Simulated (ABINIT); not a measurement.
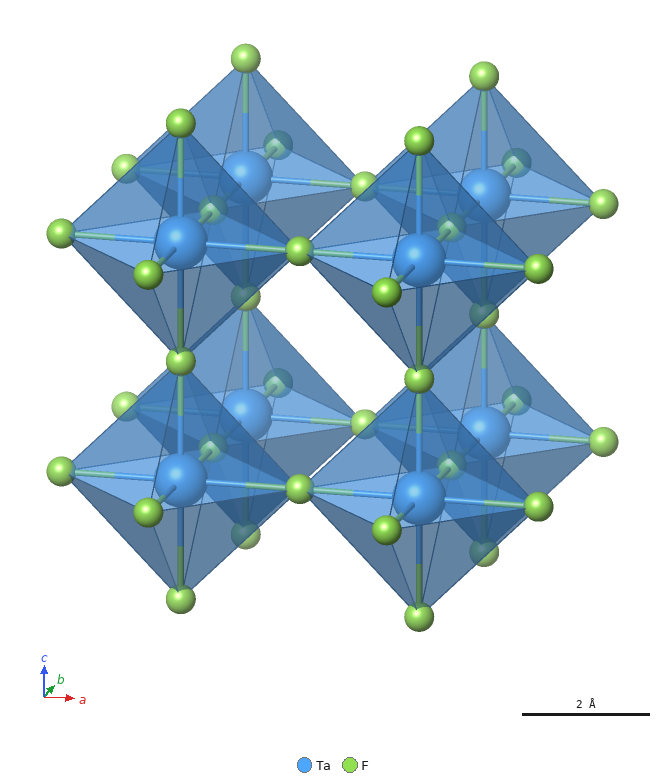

The structure as given in the input (polyhedral view of the cell of the calculation, seen slightly off an axis; polyhedra are completed across the faces of the cell). An atom can appear more than once, as a periodic image.

Positron calculation, with input and output: TaF3 (part 1 of 2)

TaF3 (4 atoms in the cell), computed with Kohn-Sham DFT of a periodic cell, LDA, JTH PAW LDA v2.0, no spin polarisation (ABINIT 10.8.3).

The structure derives from an entry of the Crystallography Open Database.

Output:
```
.Version 10.8.3 of ABINIT
 DATASET    1 : space group Pm -3 m (#221); Bravais cP (primitive cubic)
================================================================================
 Values of the parameters that define the memory need for DATASET  1.
     intxc =       0    ionmov =       0      iscf =      17    lmnmax =      18
     lnmax =       6     mgfft =      30  mpssoang =       3    mqgrid =    3001
     natom =       4  nloc_mem =       2    nspden =       1   nspinor =       1
    nsppol =       1      nsym =      48    n1xccc =       1    ntypat =       2
    occopt =       3   xclevel =       1
       mpw =        1595          nfft =       27000          nkpt =          10
 PAW method is used; the additional fine FFT grid is defined by:
   mgfftf=        45    nfftf =     91125
================================================================================
================================================================================

 DATASET    2 : space group Pm -3 m (#221); Bravais cP (primitive cubic)
================================================================================
 Values of the parameters that define the memory need for DATASET  2.
     intxc =       0    ionmov =       0      iscf =      17    lmnmax =      18
     lnmax =       6     mgfft =      30  mpssoang =       3    mqgrid =    3001
     natom =       4  nloc_mem =       2    nspden =       1   nspinor =       1
    nsppol =       1      nsym =      48    n1xccc =       1    ntypat =       2
    occopt =       2   xclevel =       1
       mpw =         788          nfft =       27000          nkpt =           1
 PAW method is used; the additional fine FFT grid is defined by:
   mgfftf=        45    nfftf =     91125
================================================================================
================================================================================

--------------------------------------------------------------------------------
------------- Echo of variables that govern the present computation ------------
--------------------------------------------------------------------------------
 -outvars: echo values of preprocessed input variables --------
            acell      7.3721995574E+00  7.3721995574E+00  7.3721995574E+00 Bohr
              amu      1.80947900E+02  1.89984032E+01
             ecut      1.90000000E+01 Hartree
           getden1          0
           getden2          1
              ixc           7
           jdtset        1    2
           kptopt1          1
           kptopt2          0
         kptrlatt        5    0    0      0    5    0      0    0    5
          kptrlen1     3.68609978E+01
          kptrlen2     3.00000000E+01
            natom           4
            nband1         21
            nband2          1
           ndtset           2
            ngfft          30      30      30
          ngfftdg          45      45      45
             nkpt1         10
             nkpt2          1
            nline1          4
            nline2         10
           nnsclo1          0
           nnsclo2          2
            nstep          80
             nsym          48
           ntypat           2
           occopt1          3
           occopt2          2
        optforces1          2
        optforces2          0
        optstress1          1
        optstress2          0
        pawecutdg      3.80000000E+01 Hartree
         positron1          0
         positron2          1
           prtden1          1
           prtden2          0
        prtebands           0
           prteig           0
            prtwf           0
           shiftk1     0.00000000E+00  0.00000000E+00  0.00000000E+00
           shiftk2     5.00000000E-01  5.00000000E-01  5.00000000E-01
          spgroup         221
           toldfe1     0.00000000E+00 Hartree
           toldfe2     1.00000000E-07 Hartree
           tolvrs1     1.00000000E-10
           tolvrs2     0.00000000E+00
           tsmear1     1.83746611E-03 Hartree
           tsmear2     1.00000000E-02 Hartree
            typat      1  2  2  2
           useylm           1
           xangst      0.0000000000E+00  0.0000000000E+00  0.0000000000E+00
                       0.0000000000E+00  0.0000000000E+00  1.9505999987E+00
                       0.0000000000E+00  1.9505999987E+00  0.0000000000E+00
                       1.9505999987E+00  0.0000000000E+00  0.0000000000E+00
            xcart      0.0000000000E+00  0.0000000000E+00  0.0000000000E+00
                       0.0000000000E+00  0.0000000000E+00  3.6860997787E+00
                       0.0000000000E+00  3.6860997787E+00  0.0000000000E+00
                       3.6860997787E+00  0.0000000000E+00  0.0000000000E+00
             xred      0.0000000000E+00  0.0000000000E+00  0.0000000000E+00
                       0.0000000000E+00  0.0000000000E+00  5.0000000000E-01
                       0.0000000000E+00  5.0000000000E-01  0.0000000000E+00
                       5.0000000000E-01  0.0000000000E+00  0.0000000000E+00
            znucl       73.00000    9.00000

================================================================================

 chkinp: Checking input parameters for consistency, jdtset=   1.

 chkinp: Checking input parameters for consistency, jdtset=   2.

================================================================================
== DATASET  1 ==================================================================

--- !DatasetInfo
iteration_state: {dtset: 1, }
dimensions: {natom: 4, nkpt: 10, mband: 21, nsppol: 1, nspinor: 1, nspden: 1, mpw: 1595, }
cutoff_energies: {ecut:  19.0, pawecutdg:  38.0, }
electrons: {nelect:   3.40000000E+01, charge:   0.00000000E+00, occopt:   3.00000000E+00, tsmear:   1.83746611E-03, }
meta: {optdriver: 0, ionmov: 0, optcell: 0, iscf: 17, paral_kgb: 0, }
...

 Exchange-correlation functional for the present dataset will be:
  LDA: Perdew-Wang 92 LSD fit to Ceperley-Alder data - ixc=7
  J.P.Perdew and Y.Wang, PRB 45, 13244 (1992)

 Real(R)+Recip(G) space primitive vectors, cartesian coordinates (Bohr,Bohr^-1):
 R(1)=  7.3721996  0.0000000  0.0000000  G(1)=  0.1356447  0.0000000  0.0000000
 R(2)=  0.0000000  7.3721996  0.0000000  G(2)=  0.0000000  0.1356447  0.0000000
 R(3)=  0.0000000  0.0000000  7.3721996  G(3)=  0.0000000  0.0000000  0.1356447
 Unit cell volume ucvol=  4.0067408E+02 bohr^3
 Angles (23,13,12)=  9.00000000E+01  9.00000000E+01  9.00000000E+01 degrees

 Coarse grid specifications (used for wave-functions):

 getcut: wavevector=  0.0000  0.0000  0.0000  ngfft=  30  30  30
         ecut(hartree)=     19.000   => boxcut(ratio)=   2.07387

 Fine grid specifications (used for densities):

 getcut: wavevector=  0.0000  0.0000  0.0000  ngfft=  45  45  45
         ecut(hartree)=     38.000   => boxcut(ratio)=   2.15079

--- Pseudopotential description ------------------------------------------------
- pspini: atom type   1  psp file is ./Ta.LDA_PW-JTH.xml
 Pseudopotential format is: paw10
 basis_size (lnmax)=  6 (lmn_size= 18), orbitals=   0   0   1   1   2   2
 Spheres core radius: rc_sph= 2.41973345
 Shapefunction is SIN type: shapef(r)=[sin(pi*r/rshp)/(pi*r/rshp)]**2
 Radius for shape functions =  2.11065461
 Compensation charge density is not taken into account in XC energy/potential

- pspini: atom type   2  psp file is ./F.LDA_PW-JTH.xml
 Pseudopotential format is: paw10
 basis_size (lnmax)=  4 (lmn_size=  8), orbitals=   0   0   1   1
 Spheres core radius: rc_sph= 1.40288605
 Shapefunction is SIN type: shapef(r)=[sin(pi*r/rshp)/(pi*r/rshp)]**2
 Radius for shape functions =  1.20455331
 Compensation charge density is not taken into account in XC energy/potential

   3.14847432E+03                                ecore*ucvol(ha*bohr**3)
--------------------------------------------------------------------------------

================================================================================

--- !BeginCycle
iteration_state: {dtset: 1, }
solver: {iscf: 17, nstep: 80, nline: 4, wfoptalg: 10, }
tolerances: {tolvrs: 1.00E-10, }
...

     iter   Etot(hartree)      deltaE(h)  residm     nres2
 ETOT  1  -128.50496705775    -1.285E+02 7.015E+00 1.129E+01
 ETOT  2  -132.64875845395    -4.144E+00 7.123E-02 7.235E+01
 ETOT  3  -132.52286325066     1.259E-01 3.520E-02 2.654E+01
 ETOT  4  -132.46277640573     6.009E-02 5.688E-03 5.072E+00
 ETOT  5  -132.44975591222     1.302E-02 2.697E-03 6.535E-01
 ETOT  6  -132.44881723444     9.387E-04 2.465E-03 1.229E-01
 ETOT  7  -132.44900096310    -1.837E-04 2.521E-03 1.625E-01
 ETOT  8  -132.44855883835     4.421E-04 2.458E-03 3.567E-03
 ETOT  9  -132.44861046530    -5.163E-05 1.487E-03 2.926E-03
 ETOT 10  -132.44860645978     4.006E-06 1.190E-03 3.237E-04
 ETOT 11  -132.44860918150    -2.722E-06 5.544E-04 7.695E-04
 ETOT 12  -132.44860767380     1.508E-06 4.477E-04 2.334E-04
 ETOT 13  -132.44860773043    -5.663E-08 1.780E-04 8.651E-05
 ETOT 14  -132.44860761625     1.142E-07 3.018E-04 6.453E-06
 ETOT 15  -132.44860761086     5.389E-09 1.081E-04 9.179E-07
 ETOT 16  -132.44860761033     5.363E-10 1.792E-04 1.065E-08
 ETOT 17  -132.44860761049    -1.672E-10 6.344E-05 1.348E-09
 ETOT 18  -132.44860761050    -5.969E-13 1.029E-04 1.118E-09
 ETOT 19  -132.44860761049     1.762E-12 3.654E-05 6.899E-11

 At SCF step   19       nres2   =  6.90E-11 < tolvrs=  1.00E-10 =>converged.

 Cartesian components of stress tensor (hartree/bohr^3)
  sigma(1 1)= -4.38749448E-04  sigma(3 2)=  0.00000000E+00
  sigma(2 2)= -4.38749448E-04  sigma(3 1)=  0.00000000E+00
  sigma(3 3)= -4.38749448E-04  sigma(2 1)=  0.00000000E+00

--- !ResultsGS
iteration_state: {dtset: 1, }
comment   : Summary of ground state results
lattice_vectors:
- [  7.3721996,   0.0000000,   0.0000000, ]
- [  0.0000000,   7.3721996,   0.0000000, ]
- [  0.0000000,   0.0000000,   7.3721996, ]
lattice_lengths: [   7.37220,    7.37220,    7.37220, ]
lattice_angles: [ 90.000,  90.000,  90.000, ] # degrees, (23, 13, 12)
lattice_volume:   4.0067408E+02
convergence: {deltae:  1.762E-12, res2:  6.899E-11, residm:  3.654E-05, diffor: null, }
etotal    :  -1.32448608E+02
entropy   :   0.00000000E+00
fermie    :   1.18627295E-01
cartesian_stress_tensor: # hartree/bohr^3
- [ -4.38749448E-04,   0.00000000E+00,   0.00000000E+00, ]
- [  0.00000000E+00,  -4.38749448E-04,   0.00000000E+00, ]
- [  0.00000000E+00,   0.00000000E+00,  -4.38749448E-04, ]
pressure_GPa:   1.2908E+01
xred      :
- [  0.0000E+00,   0.0000E+00,   0.0000E+00, Ta]
- [  0.0000E+00,   0.0000E+00,   5.0000E-01,  F]
- [  0.0000E+00,   5.0000E-01,   0.0000E+00,  F]
- [  5.0000E-01,   0.0000E+00,   0.0000E+00,  F]
cartesian_forces: # hartree/bohr
- [ -0.00000000E+00,  -0.00000000E+00,  -0.00000000E+00, ]
- [ -0.00000000E+00,  -0.00000000E+00,  -0.00000000E+00, ]
- [ -0.00000000E+00,  -0.00000000E+00,  -0.00000000E+00, ]
- [ -0.00000000E+00,  -0.00000000E+00,  -0.00000000E+00, ]
force_length_stats: {min:   0.00000000E+00, max:   0.00000000E+00, mean:   0.00000000E+00, }
...

 Integrated electronic density in atomic spheres:
 ------------------------------------------------
 Atom  Sphere_radius  Integrated_density
    1        2.41973         11.06001384
    2        1.40289          5.72198577
    3        1.40289          5.72198577
    4        1.40289          5.72198577

================================================================================

 ----iterations are completed or convergence reached----

 Mean square residual over all n,k,spin=   33.794E-08; max=  36.536E-06
 reduced coordinates (array xred) for    4 atoms
       0.000000000000      0.000000000000      0.000000000000
       0.000000000000      0.000000000000      0.500000000000
       0.000000000000      0.500000000000      0.000000000000
       0.500000000000      0.000000000000      0.000000000000
 rms dE/dt=  0.0000E+00; max dE/dt=  0.0000E+00; dE/dt below (all hartree)
    1       0.000000000000      0.000000000000      0.000000000000
    2       0.000000000000      0.000000000000      0.000000000000
    3       0.000000000000      0.000000000000      0.000000000000
    4       0.000000000000      0.000000000000      0.000000000000

 cartesian coordinates (angstrom) at end:
    1      0.00000000000000     0.00000000000000     0.00000000000000
    2      0.00000000000000     0.00000000000000     1.95059999867932
    3      0.00000000000000     1.95059999867932     0.00000000000000
    4      1.95059999867932     0.00000000000000     0.00000000000000

 cartesian forces (hartree/bohr) at end:
    1     -0.00000000000000    -0.00000000000000    -0.00000000000000
    2     -0.00000000000000    -0.00000000000000    -0.00000000000000
    3     -0.00000000000000    -0.00000000000000    -0.00000000000000
    4     -0.00000000000000    -0.00000000000000    -0.00000000000000
 frms,max,avg= 0.0000000E+00 0.0000000E+00   0.000E+00  0.000E+00  0.000E+00 h/b
```

Command: `abinit run.abi > log 2>&1`.
